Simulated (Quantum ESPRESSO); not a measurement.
## CdS (Hawleyite): electronic free energy of the static lattice less the lowest against volume, fitted and tested on a withheld row

System: CdS (Hawleyite), 1 Cd and 1 S in the cell, space group F-43m. From the study “CdS (Hawleyite): phonons under pressure, with a fit”.

Method: DFT LDA, scalar-relativistic, plane waves, GBRV ultrasoft pseudopotentials (Quantum ESPRESSO 7.5). Settings shared by all rows: cutoff 50 Ry, 8×8×8 k-mesh, fixed occupations, SCF threshold 1.00e-12 Ry.

Each row is one run; the cell is scaled evenly and the fractional positions agree within 0.0002.

The table, with one value held back (times on 4 MPI ranks of Arm Neoverse V1, shared host):

```tsv
volume (Å³/atom)	electronic free energy of the static lattice less the lowest (meV/atom)	time
19.735	229.6	9.3 s
20.287	165.0	10 s
20.926	106.5	12 s
21.683	56.2	9.2 s
22.608	?	9.2 s
23.747	0.0	9 s
25.329	13.8	8.6 s
```

Q: What electronic free energy of the static lattice less the lowest should the row at volume = 22.608 Å³/atom hold? Fit a suitable law to the other rows.

**Law.** Energy against volume follows the Birch–Murnaghan form, which is a polynomial in the Eulerian strain: third order, a cubic in t = (V/21.683)^(−2/3) − 1. In symbols, E = c0 + c1 t + c2 t² + c3 t³, with electronic free energy of the static lattice less the lowest in meV/atom.

**Fit.** Least squares on 6 rows gives c0 = 56.229, c1 = 1759.44, c2 = 13898.1 and c3 = 4083.85.

```tsv
volume (Å³/atom)	t	computed	fit	computed − fit
19.735	0.064768	229.6	229.59	0.01
20.287	0.045364	165.0	165.03	-0.03
20.926	0.023974	106.5	106.45	0.05
21.683	0	56.2	56.23	-0.03
23.747	-0.058818	0.0	-0.01	0.01
25.329	-0.098427	13.8	13.80	0.00
```

The slope vanishes at t = -0.06517, so the minimum lies at V = 21.683 × (1 + t)^(−3/2) = 23.99 Å³/atom. There B = V d²E/dV² = (4/9)(1 + t)² (d²E/dt²) / V = 68 GPa.

**Prediction.** At volume = 22.608 Å³/atom, t = -0.027466, so the law predicts 18.30 meV/atom. The computed value is 18.3 meV/atom, within one unit of its last digit of the prediction. The row lies between fitted rows, so this is an interpolation. The miss is of the size of the rounding of the printed values.

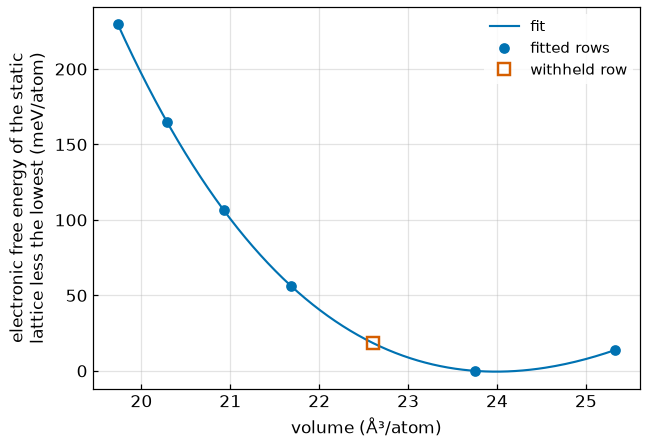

The rows, the fitted law and the withheld row.

[Host names and launcher messages were left out of these logs when they were recorded.]

[Logs are printed without paths, hosts, clocks, repeated set-up lines and the standing remarks that a program may print on its own settings, such as how far it seeks lower states.]

[Hosts, paths, dates, database ids (printed as entryN), source tags and the programs' standing remarks are cut or masked in the printed files.]
